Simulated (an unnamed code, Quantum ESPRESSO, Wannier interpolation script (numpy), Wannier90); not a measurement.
# GaFe3: Hall response at cheaper and tighter settings, part 3 of 3

Aim: repeat the whole chain for GaFe3 with tighter settings, and see what each step buys.

unnamed code; PBE, plane waves, spinors with spin–orbit coupling; Wannier interpolation.

So far. Step 8 (Self-consistent run, the unnamed code): The run ends ferromagnetic, in the typed pattern. Step 8 (Self-consistent run, the unnamed code): Against the run before, the free energy moves by -132 meV an atom.

## (10) Interpolation on dense meshes

Level of this step: Wannier interpolation of PBE plane-wave DFT on spinors with spin-orbit coupling, norm-conserving fully relativistic potentials; rigid bands, intrinsic parts; majority spin along the axis (Wannier interpolation script (numpy)).

The script again builds its own model from the overlaps and sums it.

Contents of berry.in:

```
seed = w
model = projections
fermi_energy = 17.66998
temperature = 300
threads = 16
electrons = 27
moments = -0.000 -0.000 -0.033  -0.000 -0.000 2.380  0.000 0.000 2.100  0.000 0.000 2.100
meshes = 30 30 30  65 65 65  95 95 95
reduce_mesh = true
outer_window = 7.17 64.74
frozen_window = 7.17 21.67
subspace_iterations = 15
spread_steps = 150
start = atomic
l_leaves_out = 6 7 8  # p shells of the metals
broadening = 0.05
plane = -0.5 -0.0 -0.5  1 0 0  0 0 1
plane_points = 61
node_window = 0.2
node_mesh = 10
tight_binding_limit = true
bands_file = bands.tsv
path = 0 0 0  0.5 0 0.5  0.625 0.25 0.625  0.375 0.375 0.75  0 0 0  0.5 0.5 0.5
check_window = 1.5
```

Started as:

```sh
> python berry.py berry.in
```

Log:

```text
Wannier interpolation of Berry-phase quantities

 bands 176, functions 62, k-points 125 (5 5 5), neighbours 8
 states in the outer window: 118 to 141; frozen: 32 to 39
 subspace: Omega_I = 38.5736 A^2 after 15 iterations; least singular value of the projections 9.03e-02; spread descent 20 steps; share on the trial orbitals 0.9895
 total spread 63.9561 A^2
   n      centre (A)                     spread (A^2)
   1    0.0000    0.0000    0.0000     1.1968
   2    0.0000    0.0000    0.0000     1.1794
   3    0.0000    0.0000    0.0000     1.2997
   4    0.0000    0.0000    0.0000     1.2945
   5    0.0000    0.0000    0.0000     1.2997
   6    0.0000    0.0000    0.0000     1.2945
[...]
sums are averaged over 16 operations of the point group (8 with time reversal)
 Fermi level of the model for 27 electrons at 300 K: 17.6472 eV (-23 meV from the typed one)

 bands on the path within 1.5 eV of the Fermi level: miss against the run's own, r.m.s. 3.1 meV, largest 55 meV (2071 levels)
 model ready after 130 s

 anomalous Hall conductivity at the Fermi level (S/cm)
   mesh            T = 0: yz          zx          xy    |  T: yz          zx          xy       seconds   points summed
   30   30   30          0.0         0.0     -1458.9  |         0.0         0.0     -1139.2      57.5     27000
   65   65   65          0.0         0.0     -1633.0  |         0.0         0.0     -1146.1      56.9     24500
   95   95   95          0.0         0.0     -1517.7  |         0.0         0.0     -1160.5     121.6     68750
 mesh 30 30 30: spin Hall z:xy x:yz y:zx    -415.7      14.6      62.9; orbital    1878.8    1865.3    1806.1; Nernst   0.000   0.000   1.084
 mesh 65 65 65: spin Hall z:xy x:yz y:zx    -414.8      15.0      60.2; orbital    1874.2    1861.3    1800.9; Nernst   0.000   0.000   1.154
 mesh 95 95 95: spin Hall z:xy x:yz y:zx    -415.5      21.2      55.3; orbital    1876.1    1863.2    1802.6; Nernst   0.000   0.000   1.104
 without the off-diagonal position elements, mesh 65 65 65, at T:         0.0         0.0     -1144.1
 largest part removed by the averaging on the shifted mesh 30 30 30 (noise of model and mesh): ahc 13, shc 22, ohc 13

 at the Fermi level, T = 300 K: states below 27.000, density of states 4.462 /eV a cell
 anomalous Nernst conductivity yz zx xy (A/(m K)):     0.000     0.000     1.104
 plasma energies xx yy zz (eV):    4.904    4.904    4.884
 spin moment of the model (muB):    0.000    0.000    6.665
 orbital moment about the atoms (muB):   0.0000   0.0000   0.2391
 spin Hall conductivity ((hbar/e) S/cm); rows current, columns field
   x         0.0        0.0        0.0
             0.0        0.0       21.2
             0.0      -55.3        0.0
   y         0.0        0.0      -21.2
             0.0        0.0        0.0
            55.3        0.0        0.0
   z         0.0     -415.5        0.0
           415.5        0.0        0.0
             0.0        0.0        0.0
 orbital (atom-centred) Hall conductivity ((hbar/e) S/cm); rows current, columns field
   x         0.0        0.0        0.0
             0.0        0.0     1863.2
             0.0    -1802.6        0.0
   y         0.0        0.0    -1863.2
             0.0        0.0        0.0
          1802.6        0.0        0.0
   z         0.0     1876.1        0.0
         -1876.1        0.0        0.0
             0.0        0.0        0.0
[...]
curvature map on 61 x 61 points: largest |Omega| x y z (A^2)      369.4      544.5      353.0

 touching points of neighbouring bands within 0.2 eV: 40 found (51 s; the search isn't exhaustive)
    k (fractional)              lower band  E-EF (eV)  Chern number
   0.3149   0.2984  -0.3867       27      -0.119 line or unresolved
   0.0117   0.3189   0.3306       26       0.095 line or unresolved
   0.3189   0.0117   0.3306       26       0.095 line or unresolved
   0.4123  -0.3052  -0.2825       26      -0.144 line or unresolved
  -0.3052   0.4123  -0.2825       26      -0.144 line or unresolved
  -0.2721  -0.3149   0.4130       26      -0.147 line or unresolved
   0.4058   0.1178  -0.4764       26      -0.157 line or unresolved
   0.1178   0.4058  -0.4764       26      -0.157 line or unresolved
   0.4037   0.0084   0.4121       29       0.085 line or unresolved
   0.0084   0.4037   0.4121       29       0.085 line or unresolved
  -0.0865  -0.3958  -0.4823       29       0.150 line or unresolved
  -0.3958  -0.0865  -0.4823       29       0.150 line or unresolved
   0.0394   0.4920  -0.4685       29      -0.052 line or unresolved
   0.4920   0.0394  -0.4685       29      -0.052 line or unresolved
  -0.0732   0.4054   0.3322       26      -0.092 line or unresolved
   0.4054  -0.0732   0.3322       26      -0.092 line or unresolved
   0.4173   0.4173   0.0000       29      -0.009 line or unresolved
  -0.1564   0.4375   0.0000       27      -0.038 line or unresolved
   0.4375  -0.1564   0.0000       27      -0.038 line or unresolved
  -0.0109  -0.0109   0.3576       26       0.101 line or unresolved
   0.4049  -0.0811   0.3238       29       0.068 line or unresolved
  -0.0811   0.4049   0.3238       29       0.068 line or unresolved
  -0.4123  -0.4123   0.0000       28      -0.007 line or unresolved
   0.0109   0.3685   0.0000       26       0.101 line or unresolved
   0.3685   0.0109   0.0000       26       0.101 line or unresolved
   0.1360  -0.3732  -0.4062       28      -0.156 line or unresolved
  -0.3732   0.1360  -0.4062       28      -0.156 line or unresolved
   0.3570  -0.0447   0.4440       29      -0.040 line or unresolved
  -0.0447   0.3570   0.4440       29      -0.040 line or unresolved
   0.4096   0.4096   0.0000       28       0.015 line or unresolved
  -0.0447  -0.4887  -0.4017       29      -0.040 line or unresolved
  -0.4887  -0.0447  -0.4017       29      -0.040 line or unresolved
   0.3085   0.3045  -0.3870       27      -0.117 line or unresolved
   0.4329   0.1732   0.0000       26      -0.038 line or unresolved
   0.1732   0.4329   0.0000       26      -0.038 line or unresolved
   0.2346   0.2346  -0.2073       27      -0.019 line or unresolved
  -0.3407  -0.0154  -0.3562       26       0.043 line or unresolved
  -0.0154  -0.3407  -0.3562       26       0.043 line or unresolved
   0.4375   0.4375  -0.4061       27      -0.038 line or unresolved
  -0.1070   0.4331   0.3262       27      -0.171 line or unresolved

 done after 490 s
```

Wall time 8.2 min (16 threads of Arm Neoverse N1, shared host); peak memory 2.3 GiB; 80 min of CPU time.

Counting electrons on the dense mesh moves the Fermi energy by -23 meV from the typed one; the mesh and smearing of the self-consistent run and the miss of the model all enter. All sums of the script use the moved value.

The model follows the run's bands within 1.5 eV of the Fermi energy to 3.1 meV r.m.s. and 55 meV at worst, inside the 50 and 400 meV that were set as limits.

On the meshes from coarse to fine the Hall conductivity along the spin axis at 300 K reads -1139, -1146 and -1161 S/cm. The last step changes it by about 1 %, so at the Fermi energy the sum has settled for this model.

On the meshes from coarse to fine the spin Hall component z:xy at 300 K reads -416, -415 and -416 (hbar/e) S/cm. The last step changes it by under 1 %, so at the Fermi energy the sum has settled for this model.

## (11) Trends

```
                              run  Hall conductivity along the spin axis (S/cm)  spin Hall conductivity ((hbar/e) S/cm)  miss along the path near the Fermi energy, r.m.s. (eV)
 860 eV, SCF 5×5×5, Wannier 4×4×4                                         -1093                                    -417                                                 0.00856
 980 eV, SCF 6×6×6, Wannier 4×4×4                                         -1123                                    -415                                                 0.00904
1220 eV, SCF 8×8×8, Wannier 5×5×5                                         -1160                                    -416                                                 0.00308
```

The runs together. Anomalous Hall conductivity against shift of the Fermi energy, zero at the neutral filling:

```
shift of the Fermi energy (eV)  860 eV, SCF 5×5×5, Wannier 4×4×4 (S/cm)  980 eV, SCF 6×6×6, Wannier 4×4×4 (S/cm)  1220 eV, SCF 8×8×8, Wannier 5×5×5 (S/cm)
                         -1.50                                     -464                                     -599                                      -597
                         -1.25                                     -191                                     -260                                      -240
                         -1.00                                     -109                                     -142                                      -150
                         -0.75                                     -976                                    -1153                                     -1142
                         -0.50                                     -610                                     -495                                      -515
                         -0.25                                     -610                                     -472                                      -473
                          0.00                                    -1093                                    -1123                                     -1160
                          0.25                                     -398                                     -393                                      -389
                          0.50                                    -70.1                                    -54.4                                     -71.3
                          0.75                                    -90.2                                    -49.9                                     -46.6
                          1.00                                    -49.7                                      -50                                     -66.4
                          1.25                                     99.2                                     40.8                                      45.1
                          1.50                                     1090                                      904                                       777
```

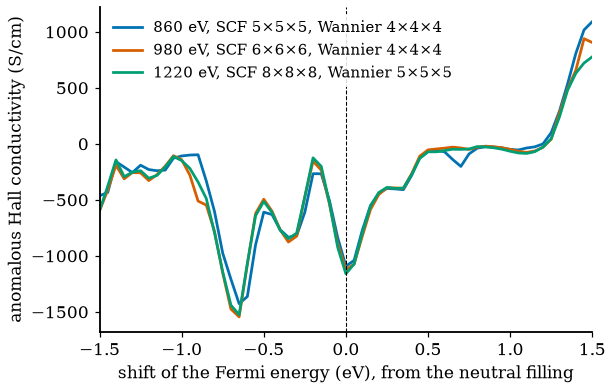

Anomalous Hall conductivity, plotted against shift of the Fermi energy.

## (12) Outcome

```yaml
hall_conductivity_along_the_spin_axis_860_ev_scf_5x5x5_wannier_4x4x4: -1093 S/cm
hall_conductivity_along_the_spin_axis_980_ev_scf_6x6x6_wannier_4x4x4: -1123 S/cm
hall_conductivity_along_the_spin_axis_1220_ev_scf_8x8x8_wannier_5x5x5: -1160 S/cm
```

**Reading.** From the first to the last of the runs compared the Hall conductivity along the spin axis goes from -1093 to -1160 S/cm; the last two runs differ by about 37, less than the last mesh step of their own sums (78), so at the Fermi energy no effect of these settings is shown. The key l_leaves_out is set in some of the runs alone, so the orbital Hall values in their logs rest on different operators. The spin Hall value goes -417 → -415 → -416. Some of the Wannier steps also ran the program's own minimisation, which isn't used in the sums. Even the last cutoff lies under the one recommended for the potentials. The net moment goes 6.48 → 6.61 → 6.62 μB, and the miss along the path 8.6 → 9.0 → 3.1 meV. Only the intrinsic part is computed; wherever there are carriers, scattering adds side-jump and skew parts of either sign. The typed magnetic state was kept.

Computed beside measured (sizes) at 200 K:

```
                              run  computed (A/(m K))  measured  ratio
 860 eV, SCF 5×5×5, Wannier 4×4×4                1.42       5.2   0.27
 980 eV, SCF 6×6×6, Wannier 4×4×4                1.11       5.2   0.21
1220 eV, SCF 8×8×8, Wannier 5×5×5               0.818       5.2   0.16
```

**Verdict.** The last run gives 0.16 of the measured value, a clear miss. The computed Nernst values are in doubt, as told above, and sizes hide their signs. Measured values hold side-jump and skew-scattering parts, disorder and temperature, and differ between samples; the intrinsic part is sensitive to where the functional puts states near the Fermi energy.

[Logs and program files are shortened in this print: banners, set-up blocks, solver, clock and traceback lines can be left out without a mark of their own.]

[Logs are printed without paths, hosts, clocks, repeated set-up lines and the standing remarks that a program may print on its own settings, such as how far it seeks lower states.]

[Hosts, paths, dates, database ids (printed as entryN), source tags and the programs' standing remarks are cut or masked in the printed files.]

[Where a cell is said to come from a database of computed structures, the database is the Materials Project.]

[Lattice constants of own cells that a recipe calls measured were typed without a cited source.]

[This study's Quantum ESPRESSO runs used version 7.5.]
